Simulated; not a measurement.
# C2H8ClGeNSi: inputs that go wrong

3 inputs were typed for C2H8ClGeNSi. Each is run as it stands; the log then has to tell whether the result can be used.

Method: the settings change from run to run; program: unnamed code, Gaussian basis.

### 1 The relaxed structure

An earlier PBE0-D4 in a triple-zeta def2 set relaxation fixed the geometry.

SMILES `C=C[N]([GeH3])[SiH2]Cl`, 14 atoms, charge 0, spin multiplicity 1.

Atoms are counted from 1 here; the program's logs count them from 0.

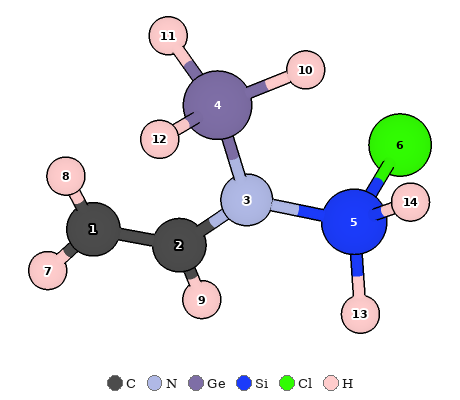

The structure; carbon dark grey, nitrogen light blue, germanium purple, silicon blue, chlorine green, hydrogen pink; atoms are numbered from 1 in the order of the file.

### 2 Try 1

Input file in.yaml:

```yaml
crystal:
  periodic: [false, false, false]
  atoms:
    - {symbol: C, position_ang: [-0.721084, -2.210396, -0.101009]}
    - {symbol: C, position_ang: [-0.989006, -0.883191, 0.248725]}
    - {symbol: N, position_ang: [-0.151959, 0.287164, -0.018164]}
    - {symbol: Ge, position_ang: [1.551858, 0.029860, -0.949211]}
    - {symbol: Si, position_ang: [-0.579755, 1.878424, 0.711105]}
    - {symbol: Cl, position_ang: [0.316050, 2.176029, 2.660361]}
    - {symbol: H, position_ang: [-1.474492, -3.021155, 0.150102]}
    - {symbol: H, position_ang: [0.230263, -2.534947, -0.635489]}
    - {symbol: H, position_ang: [-1.966331, -0.644117, 0.791749]}
    - {symbol: H, position_ang: [2.204728, 1.497908, -1.035568]}
    - {symbol: H, position_ang: [2.479953, -0.977825, -0.100843]}
    - {symbol: H, position_ang: [1.245823, -0.575906, -2.410603]}
    - {symbol: H, position_ang: [-2.119117, 1.931083, 0.913471]}
    - {symbol: H, position_ang: [-0.040477, 3.016512, -0.194071]}
basis:
  gaussian: {orbitals: STO-3G, final_grid: {core_spheres: 20, valence_spheres: 16, degree: 47}}
magnetization: {spin_polarized: true, initial_magnetization: 1}
hamiltonian: {xc: {name: wPBEh}}
```

Run with:

```console
> dft run in.yaml --threads 4 --pin off --events-out ev --progress --plain --max-ram 11315MiB
```

Standard output:

```text
Error: a molecule whose nuclei and cores have a total charge of 90 cannot have a net charge of 0 together with 1 unpaired electrons
```

It took 0.05 s on 4 threads of Intel Xeon Platinum 8488C, shared host.

Diagnosis: The program refused the input. The number of unpaired electrons doesn't fit the electron count. Its coordinates are also moved off the relaxed structure (shortest distance 1.13 Å, against 1.08 Å), and have to be restored too. Cure: make charge and initial_magnetization agree: an even electron count takes an even number of unpaired electrons.

### 3 Try 2

Input file in.yaml:

```yaml
crystal:
  periodic: [false, false, false]
  atoms:
    - {symbol: C, position_ang: [-0.858433, -2.631424, -0.120249]}
    - {symbol: C, position_ang: [-1.177388, -1.051418, 0.296101]}
    - {symbol: N, position_ang: [-0.180903, 0.341862, -0.021623]}
    - {symbol: Ge, position_ang: [1.847450, 0.035548, -1.130013]}
    - {symbol: Si, position_ang: [-0.690184, 2.236219, 0.846553]}
    - {symbol: Cl, position_ang: [0.376250, 2.590511, 3.167096]}
    - {symbol: H, position_ang: [-1.755348, -3.596613, 0.178693]}
    - {symbol: H, position_ang: [0.274123, -3.017794, -0.756535]}
    - {symbol: H, position_ang: [-2.340870, -0.766806, 0.942558]}
    - {symbol: H, position_ang: [2.624676, 1.783224, -1.232819]}
    - {symbol: H, position_ang: [2.952325, -1.164077, -0.120052]}
    - {symbol: H, position_ang: [1.483123, -0.685603, -2.869765]}
    - {symbol: H, position_ang: [-2.522758, 2.298908, 1.087465]}
    - {symbol: H, position_ang: [-0.048187, 3.591086, -0.231037]}
basis:
  gaussian: {orbitals: def2-mTZVP, final_grid: {core_spheres: 1, valence_spheres: 1, degree: 5}}
hamiltonian: {xc: {name: r2SCAN}}
```

Launched as before.

Standard output (excerpt; [...] marks lines left out):

```text
Functional definition: r2SCAN
  name "r2SCAN"
  cite "Furness, Kaplan, Ning, Perdew & Sun, J. Phys. Chem. Lett. 11, 8208 (2020) doi:10.1021/acs.jpclett.0c02405"
  cite "Furness, Kaplan, Ning, Perdew & Sun, J. Phys. Chem. Lett. 11, 9248 (2020) doi:10.1021/acs.jpclett.0c03077"
  parent r2scan
[...]
1644 factors; their error is unknown
[...]
mean field -80593.54798924 eV, -2961.7582603359 hartree, gradient 7.9e-6 eV, S^2 0.000000; 3 other end points of the search recorded, 0 dependent functions left out
reference -80593.54809647 eV, -2961.7582642764 hartree; 45, 45 occupied and 116, 116 virtual orbitals, 1644 factors
Total energy: -80593.54809647 eV, -2961.7582642764 hartree
```

It took 4.3 s on 4 threads of Intel Xeon Platinum 8488C, shared host; peak memory 0.4 GiB.

**Diagnosis.** It ended without an error, which proves nothing about the input. The integration grid is far too coarse. Its coordinates are also moved off the relaxed structure (shortest distance 1.35 Å, against 1.08 Å), and have to be restored too. Its energy carries the error of the grid. To mend it, drop final_grid and take the default grid.

### 4 Try 3

Input file in.yaml:

```yaml
crystal:
  periodic: [false, false, false]
  atoms:
    - {symbol: C, position_ang: [-0.686746, -2.105139, -0.096199]}
    - {symbol: C, position_ang: [-0.941910, -0.841134, 0.236881]}
    - {symbol: N, position_ang: [-0.144722, 0.273489, -0.017299]}
    - {symbol: Ge, position_ang: [1.477960, 0.028438, -0.904010]}
    - {symbol: Si, position_ang: [-0.552147, 1.788975, 0.677243]}
    - {symbol: Cl, position_ang: [0.301000, 2.072409, 2.533677]}
    - {symbol: H, position_ang: [-1.404279, -2.877290, 0.142954]}
    - {symbol: H, position_ang: [0.219299, -2.414235, -0.605228]}
    - {symbol: H, position_ang: [-1.872696, -0.613444, 0.754046]}
    - {symbol: H, position_ang: [2.099741, 1.426579, -0.986255]}
    - {symbol: H, position_ang: [2.361860, -0.931262, -0.096041]}
    - {symbol: H, position_ang: [1.186498, -0.548482, -2.295812]}
    - {symbol: H, position_ang: [-2.018206, 1.839127, 0.869972]}
    - {symbol: H, position_ang: [-0.038550, 2.872869, -0.184830]}
basis:
  gaussian: {orbitals: def2-mTZVPP}
total_charge: -2
hamiltonian: {xc: {name: wB97}}
```

Launched as before.

Standard output (excerpt; [...] marks lines left out):

```text
Functional definition: wB97
  name "wB97"
  cite "Chai & Head-Gordon, J. Chem. Phys. 128, 084106 (2008) doi:10.1063/1.2834918"
  cite "Becke, J. Chem. Phys. 107, 8554 (1997) doi:10.1063/1.475007"
[...]
  # The coefficients of nought are those of the uniform gas.
[...]
      + integral(e_c_pw_opposite_spin*poly(b97_u_opposite, 1, cos1, cos2, cos3, cos4))
1835 factors; their error is unknown
658 factors; integrals over basis functions are off by at most 1.5e-5 eV
[...]
mean field -80610.05050686 eV, -2962.3647166725 hartree, gradient 1.7e-5 eV, S^2 0.000000; 4 other end points of the search recorded, 0 dependent functions left out
reference -80610.05049449 eV, -2962.3647162179 hartree; 46, 46 occupied and 146, 146 virtual orbitals, 1835 factors
Total energy: -80610.05049449 eV, -2962.3647162179 hartree
```

It took 27 s on 4 threads of Intel Xeon Platinum 8488C, shared host; peak memory 0.93 GiB.

Diagnosis: It ended without an error, which proves nothing about the input. The charge is far from anything that the molecule holds. It asks for charge -2; the species has 0. Its energy belongs to another ion. Fix: type the charge that the molecule really has.

### 5 Summary

| try | level | ended | cause | time |
| --- | --- | --- | --- | --- |
| 1 | wPBEh/STO-3G | refused | the number of unpaired electrons doesn't fit the electron count | 0.05 s |
| 2 | r2SCAN/def2-mTZVP | converged | the integration grid is far too coarse | 4.3 s |
| 3 | wB97/def2-mTZVPP | converged | the charge is far from anything that the molecule holds | 27 s |

**Reading.** 1 refused, 2 converged. A refusal costs next to no computing time. The dangerous case is the input that converges on a wrong geometry, charge, spin, basis or grid: often only a look at the input shows it.
